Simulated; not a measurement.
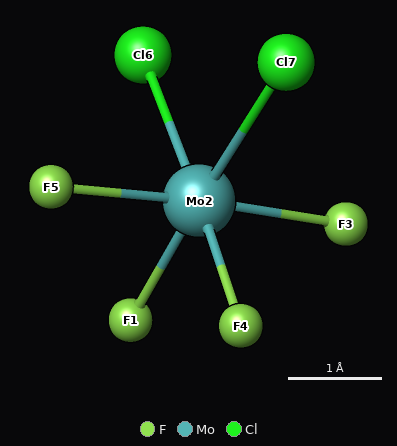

*The input geometry (ball-and-stick view, seen at a tilt; atoms are numbered from 1 in the order of the input). Sticks mark near contacts.*

**Run report: MoCl2F4, single-point calculation**

System: MoCl2F4.
Method: RKS PBE-QIDH/def2-TZVP.

The geometry comes from this level: PBE0-D4/def2-TZVP.

### Input
```yaml
crystal:
  periodic: [false, false, false]
  atoms:
    - {symbol: F, position_ang: [-0.223694, -0.813088, 1.665135]}
    - {symbol: Mo, position_ang: [0.003871, -0.041784, 0.017820]}
    - {symbol: F, position_ang: [-1.740445, -0.421047, -0.358316]}
    - {symbol: F, position_ang: [0.457562, -1.711160, -0.588555]}
    - {symbol: F, position_ang: [1.757098, 0.241318, 0.434958]}
    - {symbol: Cl, position_ang: [-0.569424, 1.955856, 0.877462]}
    - {symbol: Cl, position_ang: [0.315023, 0.789905, -2.048504]}
basis:
  gaussian: {orbitals: def2-TZVP}
hamiltonian: {xc: {name: PBE-QIDH}}
```

Run on 4 threads of Arm Neoverse V1, 23 GiB of memory available, shared host.

Launched with:
```bash
dft run in.yaml --threads 4 --pin off --events-out ev --progress --plain --max-ram 11315MiB
```

### Log
```
Functional definition: PBE-QIDH
  name "PBE-QIDH"
  cite "Brémond, Sancho-García, Pérez-Jiménez & Adamo, J. Chem. Phys. 141, 031101 (2014) doi:10.1063/1.4890314"
  cite "Perdew, Burke & Ernzerhof, Phys. Rev. Lett. 77, 3865 (1996) doi:10.1103/PhysRevLett.77.3865"
  parameter a = 3^(-1/3)
  parameter c = 1/3
  exchange = (1 - a)*pbe_x + a*exact_x
  correlation = (1 - c)*pbe_c + c*(mp2_os + mp2_ss)
1597 factors; integrals over basis functions are off by at most 8.2e-4 eV
mean field evaluation 1: about -37718.6437 eV, gradient 8.6e1 eV
mean field evaluation 2: about -37718.8903 eV, gradient 8.7e1 eV
mean field evaluation 4: about -37731.6683 eV, gradient 1.8e1 eV
mean field evaluation 8: about -37732.1521 eV, gradient 1.6e0 eV
mean field evaluation 16: about -37732.1581 eV, gradient 2.9e-3 eV
mean field evaluation 32: about -37713.6926 eV, gradient 7.1e1 eV
mean field -37732.15805852 eV, -1386.6312328752 hartree, gradient 4.8e-6 eV, S^2 0.000000; 0 other end points of the search recorded, 0 dependent functions left out
14 core orbitals not correlated: weight in the atoms' cores, before any rotation towards them, 1.000 or more for the frozen orbitals, at most 0.000 for the correlated occupied ones
reference -37732.15807523 eV, -1386.6312334893 hartree; 28, 28 occupied and 196, 196 virtual orbitals, 1597 factors
second order -60.06125689 eV of doubles, -0.00000000 eV of singles
Total energy: -37752.17849419 eV, -1387.3669703159 hartree
```

### Key numbers

| quantity | value |
| --- | --- |
| outcome | converged |
| total energy | −37752.1785 eV |
| mean-field energy | −37732.1581 eV |
| SCF solution under orbital rotations | stable |
| wall time | 12 s (CPU time 42 s) |
| peak memory | 0.82 GiB |
